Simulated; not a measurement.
# MgO: gaps at several levels of theory

Aim: the band edges of MgO at several levels of theory, all at one geometry, and what each level costs.

Computed with an electronic-structure code (DFT PBEsol, scalar-relativistic, plane waves, PAW, unless a step's input says otherwise).

That is the level of the relaxation; later steps name their own.

1 further run of the same task is left out (set aside as unsound or not needed).

### 1 Starting point

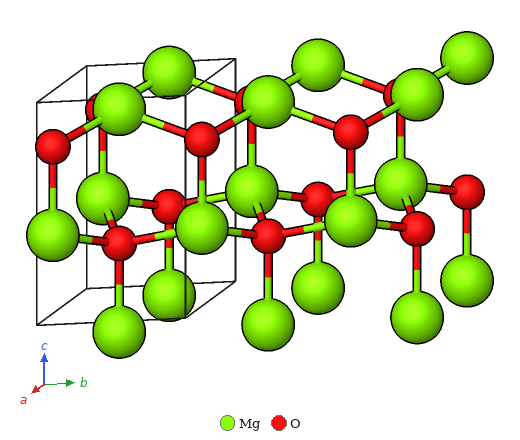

The starting structure, seen slightly off an axis (magnesium green, oxygen red). 2×3×1 cells are drawn.

Structure file:

```cif
data_structure
_symmetry_space_group_name_H-M 'P 1'
_symmetry_Int_Tables_number 1
_cell_length_a 3.3028
_cell_length_b 3.3028
_cell_length_c 5.0203
_cell_angle_alpha 90.000
_cell_angle_beta 90.000
_cell_angle_gamma 120.000
_cell_volume 47.43
loop_
_atom_site_label
_atom_site_type_symbol
_atom_site_fract_x
_atom_site_fract_y
_atom_site_fract_z
_atom_site_occupancy
Mg1 Mg 0.33333 0.66667 0.00371 1
Mg2 Mg 0.66667 0.33333 0.50371 1
O1 O 0.33333 0.66667 0.40089 1
O2 O 0.66667 0.33333 0.90089 1
```

It goes back to an entry of the Materials Project, which need not be the stable form.

It is the result of an earlier relaxation at this level (volume 11.86 Å³/atom; gap on the mesh: 3.36 eV).

### 2 The run at PBEsol

Contents of input.yaml:

```yaml
crystal:
  lattice:
    - [3.3028386699, 0.0, 0.0]
    - [-1.651419335, 2.8603421927, 0.0]
    - [0.0, 0.0, 5.0202782649]
  atoms:
    - { symbol: Mg, position: [0.3333333333, 0.6666666667, 0.0037134796] }
    - { symbol: Mg, position: [0.6666666667, 0.3333333333, 0.5037134796] }
    - { symbol: O, position: [0.3333333333, 0.6666666667, 0.4008865204] }
    - { symbol: O, position: [0.6666666667, 0.3333333333, 0.9008865204] }
basis:
  ecutwfc: 420
kpoints:
  mp_grid: { grid: [9, 9, 6] }
  band_path:
    path:
      - [0.0, 0.0, 0.0]
      - [0.5, 0.0, 0.0]
      - [0.3333333333, 0.3333333333, 0.0]
      - [0.0, 0.0, 0.5]
      - [0.5, 0.0, 0.5]
      - [0.3333333333, 0.3333333333, 0.5]
    npoints: 1
hamiltonian:
  xc: pbesol
scf:
  occupations: { method: gaussian, width: 0.02 }
  n_extra_bands: 5
output:
  forces: true
  stress: true
  eigenvalues: true
```

Started as:

```sh
dft run input.yaml --threads 2 --pin off --max-ram 5120MiB --backend cpu --events-out ev --progress --plain --runs-dir out
```

The log of the run:

```text
Warning: RAYON_NUM_THREADS=2 ignored (pool sized by the plan → 2); use --threads N
scf.n_extra_bands = 5 over 16 filled bands (N_el = 32.0): the run solves 21 bands
Engine: dft, x86_64-unknown-linux-gnu
Pseudopotentials: kind: paw
Pseudopotential: Mg, paw, valence charge 10, recommended cutoff 420 eV (normal), Mg.paw
Pseudopotential: O, paw, valence charge 6, recommended cutoff 420 eV (normal), O.paw
Functional definition: PBEsol
  exchange = pbesol_x
  correlation = pbesol_c
Crystal: 4 atoms, lattice volume = 47.428 Å³
Basis set: ecut = 420 eV, 929 PW (Γ), exchange–correlation on 48×48×72 points (8 copies of the dense FFT grid, shifted against one another)
Bands: 21, of which v1, the nominal top of the filled ones, is band 16 counted from 1 (15 counted from 0)
Symmetry: 12 space group operations
Space group: P63mc (ITA 186), of the structure as read, at distance tolerance 3.6e-5 Å
k-points: 48 of 486 (time reversal used)
Non-local potential: Mg, projectors of the file, l = 0: 3, l = 1: 2, l = 2: 1
Non-local potential: O, projectors of the file, l = 0: 2, l = 1: 2, l = 2: 1
PAW form: soft (Blöchl's): semilocal exchange-correlation on the pseudo side does not see the compensation charge
PAW frozen core: Mg, regenerated for the run's functional, and the local potential with it (the file was generated under x = pbe(κ = 0.804, μ = 0.2195149727645171), c = pbe(β = 0.06672455060314922))
PAW frozen core: O, regenerated for the run's functional, and the local potential with it (the file was generated under x = pbe(κ = 0.804, μ = 0.2195149727645171), c = pbe(β = 0.06672455060314922))
PAW one-centre angular grid: Mg, 110 points (default); XC on 64 Gauss nodes
PAW one-centre angular grid: O, 110 points (default); XC on 64 Gauss nodes
Initial density: superposition of atomic densities (neutral atoms: chi_scale 0, normalization atom), corrected by the library's trained network
Initial wavefunctions: pseudopotential atomic-orbital guess
Functional: x = pbesol(κ = 0.804, μ = 0.12345679012345678), c = pbesol(β = 0.046)
SCF iter   1: F=—  HF=-4951.300417 eV  |F-HF|=—  |Δ(HF+E_count)|=         —  Δρ=1.39e-2  dr2=7.92e-2  ethr=1.77e-3  ⟨swp⟩=6.2  Hψ=4881  notcnv=0
preconditioner: auto → Resta (q_TF=auto, 2.555 Å⁻¹)  ε∞=3.2  [insulator: Δε(μ)=3.199 eV  Ē_g=14.708 eV  σ=0.020 eV  W_gap=1.00  n_scr=22 (ndim 8)  ℏωp=21.6 eV  f_vac=0.034  D(μ)=0.00/eV (n_scr^D=0)  ε∞_Penn≈3.2]
SCF iter   2: F=—  HF=-4951.278845 eV  |F-HF|=—  |Δ(HF+E_count)|=   2.16e-2  Δρ=2.95e-3  dr2=1.60e-3  ethr=2.48e-4  ⟨swp⟩=2.0  Hψ=1826  notcnv=0  defer=47
SCF iter   3: F=—  HF=-4951.278428 eV  |F-HF|=—  |Δ(HF+E_count)|=   4.17e-4  Δρ=1.03e-3  dr2=3.53e-4  ethr=5.00e-6  ⟨swp⟩=3.0  Hψ=1918  notcnv=0  defer=48
SCF iter   4: F=—  HF=-4951.278442 eV  |F-HF|=—  |Δ(HF+E_count)|=   1.46e-5  Δρ=2.51e-4  dr2=3.20e-5  ethr=1.10e-6  ⟨swp⟩=2.0  Hψ=1689  notcnv=0  defer=48
SCF iter   5: F=—  HF=-4951.278348 eV  |F-HF|=—  |Δ(HF+E_count)|=   9.39e-5  Δρ=3.31e-5  dr2=5.21e-7  ethr=1.00e-7  ⟨swp⟩=2.2  Hψ=1273  notcnv=0  defer=48
SCF iter   6: F=-4951.278349 eV  HF=-4951.278349 eV  |F-HF|=7.20e-9  |Δ(HF+E_count)|=   6.00e-7  Δρ=3.84e-6  dr2=5.76e-9  ethr=3.13e-10  ⟨swp⟩=8.1  Hψ=4601  notcnv=0
SCF 1 converged in 6 iterations: F = -4951.278349 eV  dr2 = 5.76e-9
NSCF: frozen V_eff on 6 k-points
SCF converged after 6 iterations
Free energy (F): -4951.278349 eV
Harris-Foulkes:  -4951.278349 eV  (|F-HF|=7.20e-9)
Internal energy: -4951.278349 eV  (E = F + TS)
E sigma→0 (E₀):  -4951.278349 eV
Fermi energy:    6.548837 eV
--- Per-component energies (eV) ---
  E_band       = -669.589927
  E_kinetic    = 506.836788
  E_local      = -3732.814969  (includes V_loc(G=0)·N_el)
  E_nonlocal   = 288.020809
  E_hartree    = 1327.828291
  E_xc         = -206.162313
  E_vxc        = -265.512790  (∫ρ·V_xc dr)
  E_paw        = -865.830952  (= ΣΔE_a)
  E_vpaw       = -121.782641  (= ΣTr[D̂ρ^β])
  E_aug_tail   = 0.004931  (compensation charges beyond the density's cutoff)
  E_ewald      = -2269.349235
  E_core_change = 0.188300  (= ΣΔE_core)
  E_smearing   = -0.000000  (= −TS)
  E_closure    = 0.000000  (closes the sum)
  Σ components = -4951.278349   (vs F -4951.278349, Δ=0.00e0)
--- Forces (eV/Å), atoms counted from 1 ---
  atom   1  Mg     0.00000000    -0.00000000     0.00222586
  atom   2  Mg    -0.00000000     0.00000000     0.00222586
  atom   3  O     -0.00000000    -0.00000000    -0.00222343
  atom   4  O      0.00000000     0.00000000    -0.00222343
  max |Σ_I F_I| component: 4.84e-6 eV/Å
--- Stress (GPa, compression-positive) ---
        0.012942      -0.000000       0.000000
       -0.000000       0.012942      -0.000000
        0.000000       0.000000      -0.007601
  P = ⅓ Tr σ = 0.0061 GPa (0.061 kbar)
--- Band table (eV; the first three rows and the last of 48) ---
  k-point 0: bands = ["-66.5414", "-66.5371", "-33.5347", "-33.4860", "-33.4809", "-33.4809", "-33.4723", "-33.4723", "-11.2718", "-10.4493", "1.5851", "4.1442", "4.1442", "4.4690", "4.4690", "4.8702", "8.2275", "13.2636", "15.0247", "18.9185", "18.9185"]
  k-point 1: bands = ["-66.5411", "-66.5374", "-33.5315", "-33.4893", "-33.4803", "-33.4803", "-33.4729", "-33.4729", "-11.2200", "-10.5081", "1.7348", "4.1651", "4.1651", "4.4463", "4.4463", "4.4721", "8.6728", "12.7702", "15.5417", "18.9329", "18.9329"]
  k-point 2: bands = ["-66.5403", "-66.5382", "-33.5226", "-33.4983", "-33.4787", "-33.4787", "-33.4745", "-33.4745", "-11.0763", "-10.6658", "2.1685", "3.6619", "4.2230", "4.2230", "4.3849", "4.3849", "9.6350", "11.8179", "16.5969", "19.0566", "19.0566"]
  k-point 47: bands = ["-66.5375", "-66.5375", "-33.5204", "-33.5204", "-33.4920", "-33.4920", "-33.4864", "-33.4864", "-10.4064", "-10.4064", "2.2561", "2.2561", "2.7689", "2.7689", "4.4951", "4.4951", "13.2058", "13.2058", "14.6622", "14.6622", "17.5333"]
```

It took 3.9 s on 2 threads of Intel Xeon at 2.10GHz (Emerald Rapids), shared host; peak memory 0.36 GiB.

Levels at named points, in eV from the top of the last band filled by count:

```tsv
point	band 14	band 15	band 16	band 17	band 18	band 19
Γ	-0.40	-0.40	0.00	3.36	8.39	10.15
M	-1.26	-0.82	-0.49	7.65	7.93	9.10
K	-1.29	-1.19	-1.19	8.17	8.18	10.03
A	-0.57	-0.57	-0.57	5.86	5.86	13.03
L	-0.90	-0.71	-0.71	7.23	7.23	10.68
H	-2.10	-0.38	-0.38	8.34	8.34	9.79
```

### 3 The run at r2SCAN

input.yaml, as its differences from that of step 2:

```diff
@@ -11,3 +11,3 @@
 basis:
-  ecutwfc: 420
+  ecutwfc: 500
 kpoints:
@@ -24,3 +24,3 @@
 hamiltonian:
-  xc: pbesol
+  xc: r2scan
 scf:
```

Started as:

```sh
dft run input.yaml --threads 2 --pin off --max-ram 5120MiB --backend cpu --events-out ev --progress --plain --runs-dir out
```

The log of the run:

```text
Warning: RAYON_NUM_THREADS=2 ignored (pool sized by the plan → 2); use --threads N
scf.n_extra_bands = 5 over 16 filled bands (N_el = 32.0): the run solves 21 bands
Engine: dft, x86_64-unknown-linux-gnu
Pseudopotentials: kind: paw
Pseudopotential: Mg, paw, valence charge 10, recommended cutoff 500 eV (meta_gga), Mg.paw
Pseudopotential: O, paw, valence charge 6, recommended cutoff 500 eV (meta_gga), O.paw
Functional definition: r2SCAN
  parameter k0 = 0.174
  parameter k1 = 0.065
  parameter a1 = 4.9479
  exchange = r2scan_x(k0 = k0, k1 = k1, a1 = a1)
  correlation = r2scan_c
Crystal: 4 atoms, lattice volume = 47.428 Å³
Basis set: ecut = 500 eV, 1171 PW (Γ), exchange–correlation on 100×100×160 points (64 copies of the dense FFT grid, shifted against one another)
Bands: 21, of which v1, the nominal top of the filled ones, is band 16 counted from 1 (15 counted from 0)
Symmetry: 12 space group operations
Space group: P63mc (ITA 186), of the structure as read, at distance tolerance 3.6e-5 Å
k-points: 48 of 486 (time reversal used)
Non-local potential: Mg, projectors of the file, l = 0: 3, l = 1: 2, l = 2: 1
Non-local potential: O, projectors of the file, l = 0: 2, l = 1: 2, l = 2: 1
PAW form: soft (Blöchl's): semilocal exchange-correlation on the pseudo side does not see the compensation charge
PAW frozen core: Mg, regenerated for the run's functional (the file was generated under x = pbe(κ = 0.804, μ = 0.2195149727645171), c = pbe(β = 0.06672455060314922))
PAW frozen core: O, regenerated for the run's functional (the file was generated under x = pbe(κ = 0.804, μ = 0.2195149727645171), c = pbe(β = 0.06672455060314922))
PAW one-centre angular grid: Mg, 302 points (default); XC on 224 Gauss nodes
PAW one-centre angular grid: O, 302 points (default); XC on 160 Gauss nodes
Initial density: superposition of atomic densities (neutral atoms: chi_scale 0, normalization atom), corrected by the library's trained network
Initial wavefunctions: pseudopotential atomic-orbital guess
Functional: x = r2scan, c = r2scan; τ floored in thin density (d = 2e-4 eV/Å³)
SCF iter   1: F=—  HF=-4996.111412 eV  |F-HF|=—  |Δ(HF+E_count)|=         —  Δρ=8.52e-3  dr2=1.82e-2  dr2_τ=1.32e-1  ethr=1.77e-3  ⟨swp⟩=6.1  Hψ=5030  notcnv=0
preconditioner: auto → Resta (q_TF=auto, 2.555 Å⁻¹)  ε∞=2.8  [insulator: Δε(μ)=4.208 eV  Ē_g=16.221 eV  σ=0.020 eV  W_gap=1.00  n_scr=22 (ndim 8)  ℏωp=21.6 eV  f_vac=0.036  D(μ)=0.00/eV (n_scr^D=0)  ε∞_Penn≈2.8]
SCF iter   2: F=—  HF=-4996.212613 eV  |F-HF|=—  |Δ(HF+E_count)|=   1.01e-1  Δρ=4.26e-3  dr2=4.50e-3  dr2_τ=3.62e-4  ethr=5.70e-5  ⟨swp⟩=3.0  Hψ=2544  notcnv=0  defer=48
SCF iter   3: F=—  HF=-4996.212618 eV  |F-HF|=—  |Δ(HF+E_count)|=   5.33e-6  Δρ=1.12e-3  dr2=2.68e-4  dr2_τ=2.60e-5  ethr=1.40e-5  ⟨swp⟩=3.0  Hψ=1920  notcnv=0  defer=48
SCF iter   4: F=—  HF=-4996.212645 eV  |F-HF|=—  |Δ(HF+E_count)|=   2.64e-5  Δρ=2.12e-4  dr2=2.43e-5  dr2_τ=2.33e-6  ethr=8.38e-7  ⟨swp⟩=2.2  Hψ=1354  notcnv=0  defer=48
SCF iter   5: F=—  HF=-4996.212640 eV  |F-HF|=—  |Δ(HF+E_count)|=   4.74e-6  Δρ=8.20e-5  dr2=1.92e-6  dr2_τ=3.16e-7  ethr=7.59e-8  ⟨swp⟩=2.0  Hψ=1317  notcnv=0  defer=48
SCF iter   6: F=-4996.212641 eV  HF=-4996.212641 eV  |F-HF|=1.34e-8  |Δ(HF+E_count)|=   1.21e-6  Δρ=1.59e-5  dr2=6.72e-8  dr2_τ=6.55e-9  ethr=3.13e-10  ⟨swp⟩=7.9  Hψ=4961  notcnv=0
SCF 1 converged in 6 iterations: F = -4996.212641 eV  dr2 = 6.72e-8
NSCF: frozen V_eff on 6 k-points
SCF converged after 6 iterations
Free energy (F): -4996.212641 eV
Harris-Foulkes:  -4996.212641 eV  (|F-HF|=1.34e-8)
Internal energy: -4996.212641 eV  (E = F + TS)
E sigma→0 (E₀):  -4996.212641 eV
Fermi energy:    6.643240 eV
--- Per-component energies (eV) ---
  E_band       = -709.162721
  E_kinetic    = 509.717772
  E_local      = -3741.560514  (includes V_loc(G=0)·N_el)
  E_nonlocal   = 285.508649
  E_hartree    = 1335.810640
  E_xc         = -204.826085
  E_vxc        = -296.167544  (∫ρ·V_xc dr)
  E_paw        = -911.399624  (= ΣΔE_a)
  E_vpaw       = -157.877516  (= ΣTr[D̂ρ^β])
  E_aug_tail   = 0.002054  (compensation charges beyond the density's cutoff)
  E_vtau       = 19.590327  (kinetic-family band-sum trace: ∫τ·v_τ [+ j·A + Jᵃ·Aᵃ] dr)
  E_ewald      = -2269.349235
  E_core_change = -0.116298  (= ΣΔE_core)
  E_smearing   = -0.000000  (= −TS)
  E_closure    = 0.000000  (closes the sum)
  Σ components = -4996.212641   (vs F -4996.212641, Δ=0.00e0)
--- Forces (eV/Å), atoms counted from 1 ---
  atom   1  Mg    -0.00000000    -0.00000000     0.01676537
  atom   2  Mg     0.00000000     0.00000000     0.01676537
  atom   3  O     -0.00000000    -0.00000000    -0.01676400
  atom   4  O      0.00000000     0.00000000    -0.01676400
  max |Σ_I F_I| component: 2.75e-6 eV/Å
--- Stress (GPa, compression-positive) ---
       -0.981932      -0.000000       0.000000
       -0.000000      -0.981932      -0.000000
        0.000000       0.000000      -0.728793
  P = ⅓ Tr σ = -0.8976 GPa (-8.976 kbar)
--- Band table (eV; the first three rows and the last of 48) ---
  k-point 0: bands = ["-69.8397", "-69.8357", "-34.9978", "-34.9499", "-34.9395", "-34.9395", "-34.9312", "-34.9312", "-12.6020", "-11.8203", "1.3384", "3.8334", "3.8334", "4.1547", "4.1547", "4.5650", "8.7214", "13.9621", "15.7099", "19.6865", "19.6865"]
  k-point 1: bands = ["-69.8394", "-69.8360", "-34.9947", "-34.9532", "-34.9390", "-34.9390", "-34.9317", "-34.9317", "-12.5522", "-11.8757", "1.4893", "3.8541", "3.8541", "4.1323", "4.1323", "4.2007", "9.1425", "13.4105", "16.2793", "19.7037", "19.7037"]
  k-point 2: bands = ["-69.8387", "-69.8367", "-34.9860", "-34.9620", "-34.9374", "-34.9374", "-34.9333", "-34.9333", "-12.4148", "-12.0246", "1.9261", "3.4194", "3.9112", "3.9112", "4.0718", "4.0718", "10.1017", "12.3825", "17.3946", "19.8363", "19.8363"]
  k-point 47: bands = ["-69.8361", "-69.8361", "-34.9825", "-34.9825", "-34.9504", "-34.9504", "-34.9475", "-34.9475", "-11.7809", "-11.7809", "2.0017", "2.0017", "2.4929", "2.4929", "4.1892", "4.1892", "13.7777", "13.7777", "15.3727", "15.3727", "18.4474"]
```

It took 9.2 s on 2 threads of Intel Xeon at 2.10GHz (Emerald Rapids), shared host; peak memory 0.48 GiB.

Levels at named points, in eV from the top of the last band filled by count:

```tsv
point	band 14	band 15	band 16	band 17	band 18	band 19
Γ	-0.41	-0.41	0.00	4.16	9.40	11.14
M	-1.26	-0.79	-0.49	8.52	8.83	10.07
K	-1.29	-1.18	-1.18	9.04	9.06	11.08
A	-0.57	-0.57	-0.57	6.67	6.67	14.18
L	-0.90	-0.70	-0.70	8.12	8.12	11.74
H	-2.07	-0.38	-0.38	9.21	9.21	10.81
```

### 4 All levels side by side

```tsv
level	k mesh	gap (eV)	least direct gap (eV)	top at	bottom at	CPU time (s)
PBEsol	9×9×6	3.36	3.36	Γ	Γ	7.1
r2SCAN	9×9×6	4.16	4.16	Γ	Γ	17
```

Gaps are by band count over the mesh and the named points; a gap of 0 means that the bands overlap or touch.

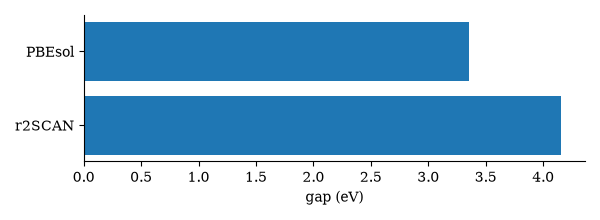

The gap at each level.

### 5 Results

| quantity | value |
| --- | --- |
| gap, PBEsol | 3.36 eV, direct |
| gap, r2SCAN | 4.16 eV, direct |

**Reading.** The gap runs from 3.36 eV (PBEsol) to 4.16 eV (r2SCAN).

The gaps are Kohn-Sham values of a semilocal functional, not quasiparticle or optical gaps. Such gaps usually fall short of the measured ones.
